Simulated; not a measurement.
# B_i (4-fold void) in BP (F-43m), charge +1, part 2 of 2

Wanted: the geometry of B_i (4-fold void) at charge +1 in BP (F-43m), and the states that it brings. We take a cell of 54 host atoms with 1 B put in.

Plane-wave PAW DFT, r2SCAN; relaxation and single points of a defect supercell at fixed charge in a uniform background.

So far: The starting structure; Relaxing the atoms, r2SCAN.

### Step 3. Single point on the relaxed structure

Level of this step: plane-wave PAW DFT, r2SCAN; single point of a charged defect supercell on the structure relaxed with r2SCAN.

This run also reports how far each state near the gap is spread.

The input, qp1.point/input.yaml:

```yaml
crystal:
  checkpoint: "../qp1.relax.run"
  host: checkpoint
total_charge: 1
basis:
  ecutwfc: 500
  xc_grid: 2
hamiltonian:
  xc: r2scan
kpoints:
  mp_grid: { grid: [2, 2, 2], shift: [0.5, 0.5, 0.5] }
scf:
  occupations: { method: fixed }
  max_iter: 100
output:
  forces: true
  eigenvalues: true
  charged_corrections:
    epsilon: 9.31
    static_epsilon: 9.42
    defect_position: [0.75, 0.083333, 0.75]
  eigenstates: { localisation: true }
  populations: true
  band_densities: [{ bands: [v1, v1] }, { bands: [c1, c1] }]
  write_density: true
  write_potential: true
  volumetric_format: npy
  elf: true
checkpoint:
  read: "../qp1.relax.run"
  write: "../qp1.point.run"
  compress: false
  write_wavefunctions: false
  write_every: 100000
```

Started as:

```
$ dft run input.yaml --threads 4 --pin off --max-ram 7536MiB --backend cpu --events-out ev --progress --plain --runs-dir out
```

Numbers of over 12 decimals in the logs are rounded to 6 here.

Log:

```text
[...]
crystal.checkpoint: the structure is that of <dir>, a `relax` run, at its step 6: its result, under r2scan at a charge of 1 e; 55 atoms read, 0 with a starting moment; crystal.structure_sha256 for this input is
[...]
Crystal: 55 atoms, lattice volume = 630.197 Å³
Basis set: ecut = 500 eV, 16049 PW (Γ), exchange–correlation on 144×144×144 points (8 copies of the dense FFT grid, shifted against one another)
Bands: 164, of which v1, the nominal top of the filled ones, is band 109 counted from 1 (108 counted from 0)
Symmetry: 1 space group operations
[...]
k-points: 4 of 8 (time reversal used)
[...]
SCF iter   1: F=—  HF=-24910.614342 eV  |F-HF|=—  |Δ(HF+E_count)|=         —  Δρ=1.77e-6  dr2=1.75e-8  dr2_τ=2.23e-10  ethr=2.54e-11  ⟨swp⟩=3.0  Hψ=1528  notcnv=0
[...]
SCF iter   2: F=-24910.614342 eV  HF=-24910.614342 eV  |F-HF|=2.77e-9  |Δ(HF+E_count)|=   4.58e-9  Δρ=1.13e-6  dr2=7.22e-9  dr2_τ=8.37e-11  ethr=8.04e-12  ⟨swp⟩=8.2  Hψ=3041  notcnv=0
SCF 1 converged in 2 iterations: F = -24910.614342 eV  dr2 = 7.22e-9
[...]
SCF converged after 2 iterations
Free energy (F): -24910.614342 eV
[...]
Internal energy: -24910.614342 eV  (E = F + TS)
E sigma→0 (E₀):  -24910.614342 eV
Fermi energy:    9.980362 eV
[...]
--- Forces (eV/Å), atoms counted from 1 ---
  atom   1  B      0.00153785    -0.00108690    -0.00276758
  atom   2  P      0.00159600     0.00063687     0.00716729
  [... 2 atoms left out ...]
  atom   5  B      0.00393051    -0.00680667    -0.00918327
  [... 16 atoms left out ...]
  atom  22  P     -0.00263922     0.00249896     0.01187290
  [... 1 atom left out ...]
  atom  24  P      0.00092914     0.00907998     0.01983821
  [... 11 atoms left out ...]
  atom  36  P     -0.00807634     0.00656375     0.00558420
  atom  37  B     -0.00125789    -0.00532290    -0.00694250
  [... 3 atoms left out ...]
  atom  41  B      0.00103528    -0.00460837    -0.00824446
  [... 5 atoms left out ...]
  atom  47  B     -0.00460749     0.00008342    -0.01339858
  [... 4 atoms left out ...]
  atom  52  P     -0.00025989     0.00450572     0.00090478
  [... 1 atom left out ...]
  atom  54  P      0.00158044     0.00371401     0.00832574
  atom  55  B      0.00291121    -0.00656138    -0.00276911
  max |Σ_I F_I| component: 8.99e-4 eV/Å
--- Charged-cell corrections in eV (Makov–Payne, q = +1.000 e, ε = 9.310 of the electrons, 9.420 with the ions) ---
[...]
E_corr1          = +0.260527  (monopole, q²α_M/2εL)
  F Makov-Payne    = n/a  (the rows are of the electrons' constant alone; dft place-levels tells what screens the charge)
[...]
--- Band table (eV) ---
[...]
[... further k-points left out ...]
--- Löwdin populations: 55 sites ---
  site symbol       q [e]
     0      B      3.6844
     1      P      4.2226
  [... 2 atoms left out ...]
     4      B      3.6278
  [... 16 atoms left out ...]
    21      P      4.1621
  [... 1 atom left out ...]
    23      P      4.1568
  [... 11 atoms left out ...]
    35      P      4.1618
    36      B      3.6286
  [... 3 atoms left out ...]
    40      B      3.6255
  [... 5 atoms left out ...]
    46      B      3.6284
  [... 4 atoms left out ...]
    51      P      4.1608
  [... 1 atom left out ...]
    53      P      4.1554
    54      B      3.0830
  spilling = 0.008908 (of n_electrons = 218.000000)
--- Band densities, each state counted as filled ---
  window                                       electrons  max residual (eV)  cut levels
  bands: [v1, v1]                               2.000000             2.6e-9           0
  bands: [c1, c1]                               2.000000             1.5e-4           0
```

It took 22 s on 4 threads of Arm Neoverse V2, shared host; peak memory 2.6 GiB.

States next to the filling edge at the first k-point, on the run's own zero (eigenstates.tsv). The participation number counts the atoms that a state is spread over, of 55; bands count from 0.

```tsv
spin	band	energy (eV)	occupation	participation	largest share on	share
both	103	8.158	2.00	53.3	B43	0.02
both	104	8.161	2.00	53.3	B11	0.02
both	105	8.343	2.00	53.3	B41	0.02
both	106	9.119	2.00	53.4	B15	0.02
both	107	9.122	2.00	53.5	B31	0.02
both	108	9.335	2.00	15.4	B55	0.21
both	109	11.052	0.00	25.8	B55	0.12
both	110	11.115	0.00	50.6	P54	0.04
both	111	11.118	0.00	50.8	P24	0.05
both	112	11.302	0.00	47.3	B55	0.04
both	113	11.444	0.00	36.7	B55	0.07
```

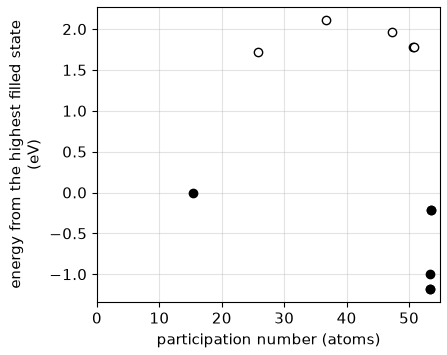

States next to the filling edge at the first k-point: energy against spread. Filled marks are occupied, open marks empty.

Under r2SCAN at the first k-point of a 2×2×2 shifted mesh, the highest filled state is spread over 15 of 55 atoms, and the lowest empty one, 1.72 eV above it, is spread over 26 of 55 atoms.

Löwdin populations of the atoms near the centre, and their excess over far atoms of the same element, which can also hold differences between inequivalent host sites (the log counts sites from 0):

```tsv
atom	distance from the centre (Å)	electrons	excess
B55	0.01	3.083	-0.597
B41	1.91	3.625	-0.054
B37	1.92	3.629	-0.051
B47	1.93	3.628	-0.051
B5	1.93	3.628	-0.052
P36	2.33	4.162	-0.065
P24	2.33	4.157	-0.070
P54	2.34	4.155	-0.072
```

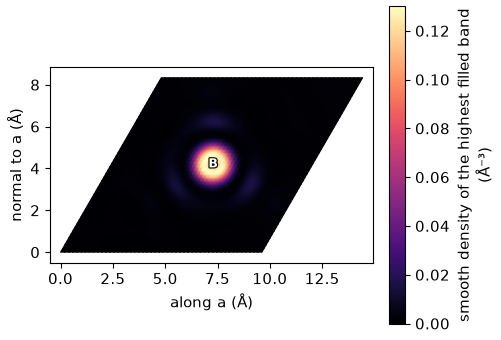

Smooth density of the highest filled band in the ac plane at fractional y = 0.083, through the centre, with atoms of B within 0.45 Å of it.

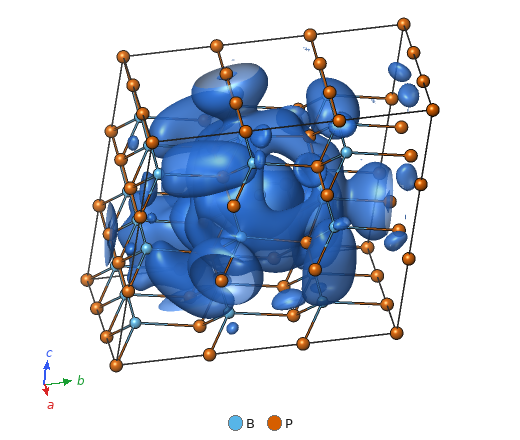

Surface of smooth density of the highest filled band = 0.0042 Å⁻³, which holds about 70 % of the integral of its size. Bonds to atoms that aren't drawn are left out.

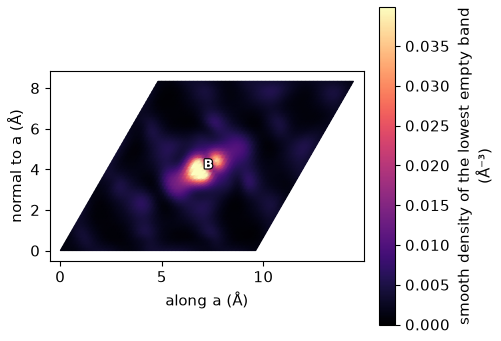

Smooth density of the lowest empty band in the ac plane at fractional y = 0.083, through the centre, with atoms of B within 0.45 Å of it.

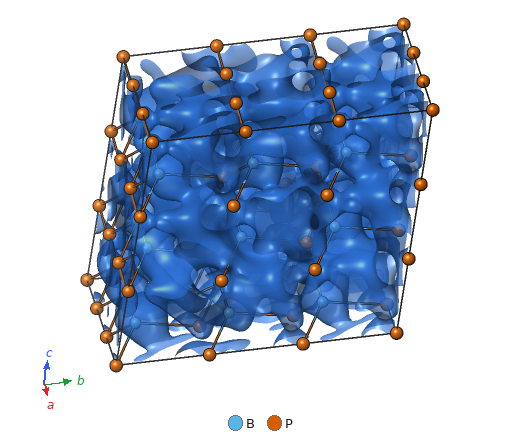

Surface of smooth density of the lowest empty band = 0.0029 Å⁻³, which holds about 70 % of the integral of its size. Bonds to atoms that aren't drawn are left out.

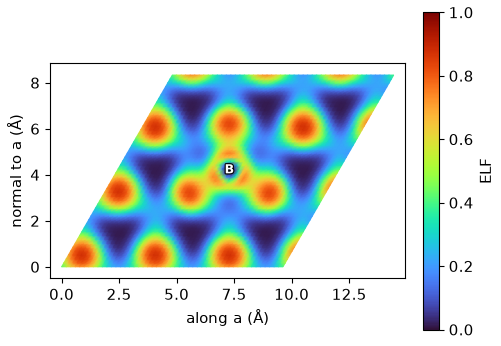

ELF in the ac plane at fractional y = 0.083, through the centre, with atoms of B within 0.45 Å of it. It is the smooth field of the valence electrons, not physical close to the nuclei.

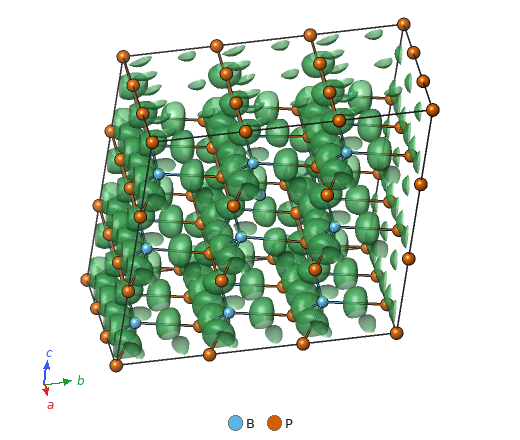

Surface of ELF = 0.85. Bonds to atoms that aren't drawn are left out.

From the caveats of place-levels on the r2SCAN run of this state at a 2×2×2 shifted mesh, each cut to its opening words:

- charge +1: it parts from the run at its places by a charge that spreads by about 2.3 Å along one vector (1.4 Å or more is wide), by its potential at epsilon 9.31, taken [...]

### Step 4. Outcome

* charge: +1
* total moment: none, the run has no spin polarisation
* energy gained in the first finished relaxation of this state as set up: 1.84 eV, from the start as set up
* largest displacement from the places given at the start: 0.07 Å
* neighbours of B55: B 1.92, B 1.92, B 1.92, B 1.93, P 2.33, P 2.33, P 2.34, P 2.34, P 2.34, P 2.34 Å
* highest filled state at the first k-point: spread over 15 of 55 atoms
* lowest empty state at the first k-point: 1.72 eV above it, spread over 26 of 55 atoms

In words: At charge +1 the cell relaxes by 1.84 eV from its start (a figure that depends in part on that start) in its first finished relaxation; after the last one (r2SCAN) atoms stand up to 0.07 Å from the places given at the start; at the first k-point the highest filled state is spread over 15 of 55 atoms and the lowest empty one lies 1.72 eV above it. place-levels (r2SCAN) holds charge +1 at 0 μB, and puts (+2/+1) at 0.00 eV (with band filling) and (+1/0) at 0.55 eV above the valence top, with a gap of 1.41 eV. The energy fell by 1.837 eV from the randomly displaced start; against the sites as typed, P52 ends farthest off, by 0.07 Å, once the mean shift is taken out. Against a neutral run at the same places, place-levels reads the difference in charge as wide (2.33 Å where it is widest against the cell, wide from 1.36 Å); the carrier so read can be that of either run. Limits: r2SCAN makes the gap too small and tends to spread out bound carriers.

[Logs are printed without paths, hosts, clocks, repeated set-up lines and the standing remarks that a program may print on its own settings, such as how far it seeks lower states.]

[Hosts, paths, dates, database ids (printed as entryN), source tags and the programs' standing remarks are cut or masked in the printed files.]

[A defect's name tells the site on which it was built; relaxed atoms can leave that site.]

[For some hosts the program warned that the k-mesh of the response run may be too coarse for force constants and the static dielectric constant; such warnings are not shown here.]
